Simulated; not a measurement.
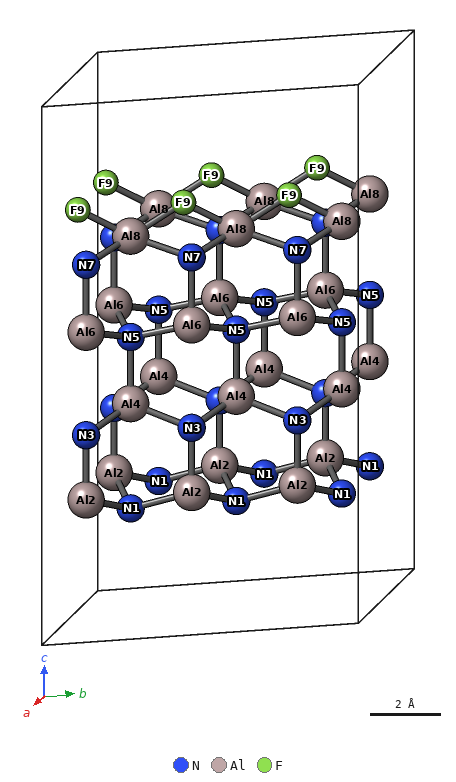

*The structure as given in the input (ball-and-stick view of the 2 × 3 repeat of the cell, with the vacuum cut short, seen slightly off an axis; atoms are numbered from 1 in the order of the input). An atom can appear more than once, as a periodic image.*

# Run report: Al$_{4}$N$_{4}$F, geometry relaxation (part 1 of 5)

System: Al$_{4}$N$_{4}$F (slab, 9 atoms in the cell).
Method: DFT PBE, scalar-relativistic, plane waves, PAW, PAW set soft_1, spin-polarised.

The structure derives from an entry of the Crystallography Open Database. The input holds or restrains some coordinates. Forces given for the steps count only the free coordinates. Figures and captions count atoms from 1; the log counts them from 0 in places.

The input:
```yaml
crystal:
  lattice:
    - [3.1297683448, 0.0, 0.0]
    - [-1.5648841724, 2.7104588945, 0.0]
    - [0.0, 0.0, 23.5630947888]
  atoms:
    - { symbol: "N", position: [0.3333333333, 0.6666666667, 0.169756988] }
    - { symbol: Al, position: [0.6666666667, 0.3333333333, 0.1949801069] }
    - { symbol: "N", position: [0.6666666667, 0.3333333333, 0.2762222738] }
    - { symbol: Al, position: [0.3333333333, 0.6666666667, 0.3014453927] }
    - { symbol: "N", position: [0.3333333333, 0.6666666667, 0.3850903298] }
    - { symbol: Al, position: [0.6666666667, 0.3333333333, 0.4057023876] }
    - { symbol: "N", position: [0.6666666667, 0.3333333333, 0.4903901926] }
    - { symbol: Al, position: [0.3333333333, 0.6666666667, 0.5119486594] }
    - { symbol: F, position: [0.3333333333, 1.1666666667, 0.5495704562], spin: 1.0 }
basis:
  ecutwfc: 420
kpoints:
  mp_grid: { grid: [9, 9, 1] }
hamiltonian:
  xc: pbe
  pseudopotentials: { kind: paw, paw: { folder: soft_1 } }
scf:
  occupations: { method: gaussian, width: 0.05 }
output:
  forces: true
  eigenvalues: true
  populations: true
  write_density: true
  write_potential: true
  elf: true
  volumetric_format: npy
magnetization:
  spin_polarized: true
relax:
  adjacent_minimum: "off"
  f_tol: 0.025
  max_steps: 16
  constraints: [{ sites: [0, 1, 2, 3, 4, 5, 6, 7] }, { sites: [8], fix: xy }]
efield:
  axis: 3
  dipole_correction: true
  ramp_width: 0.04
```

Hardware: 1 thread of Arm Neoverse V2, 24 GiB of memory available, shared host.

Run as:
```bash
dft run input.yaml --threads 1 --pin off --max-ram 3072MiB --backend cpu --events-out ev --progress --plain --runs-dir out
```

The program's output:
```
Engine: dft, aarch64-unknown-linux-gnu
Pseudopotentials: kind: paw
Pseudopotential: N, paw, valence charge 5, recommended cutoff 420 eV (normal), [file]
Pseudopotential: Al, paw, valence charge 3, recommended cutoff 420 eV (normal), [file]
Pseudopotential: F, paw, valence charge 7, recommended cutoff 420 eV (normal), [file]
Functional definition: PBE
  parameter kappa = 0.804
  parameter beta = 0.06672455060314922
  exchange = pbe_x(kappa = kappa, mu = beta*pi^2/3)
  correlation = pbe_c(beta = beta)
Crystal: 9 atoms, lattice volume = 199.888 Å³
Basis set: ecut = 420 eV, 3859 PW (Γ), exchange–correlation on 48×48×320 points (8 copies of the dense FFT grid, shifted against one another)
Bands: 29, of which v1, the nominal top of the filled ones, is band 20 counted from 1 (19 counted from 0)
Symmetry: 2 space group operations
k-points: 25 of 81 (time reversal used)
Non-local potential: N, projectors of the file, l = 0: 2, l = 1: 2, l = 2: 1
Non-local potential: Al, projectors of the file, l = 0: 2, l = 1: 2, l = 2: 1
Non-local potential: F, projectors of the file, l = 0: 2, l = 1: 2, l = 2: 1
PAW form: soft (Blöchl's): semilocal exchange-correlation on the pseudo side does not see the compensation charge
PAW one-centre angular grid: N, 110 points (default); XC on 64 Gauss nodes
PAW one-centre angular grid: Al, 110 points (default); XC on 64 Gauss nodes
PAW one-centre angular grid: F, 110 points (default); XC on 64 Gauss nodes
Initial density: superposition of atomic densities (neutral atoms: chi_scale 0, normalization atom)
Starting moments: Σ|m| = 1 μB on 1 of 9 sites
Initial wavefunctions: pseudopotential atomic-orbital guess
Functional: x = pbe(κ = 0.804, μ = 0.2195149727645171), c = pbe(β = 0.06672455060314922)
```

Cost: the PBE relaxation behind this (9 atoms in its input) needed 6.3 min of wall time on one thread of Arm Neoverse V2. The machine was shared with other jobs. The program was a development build.
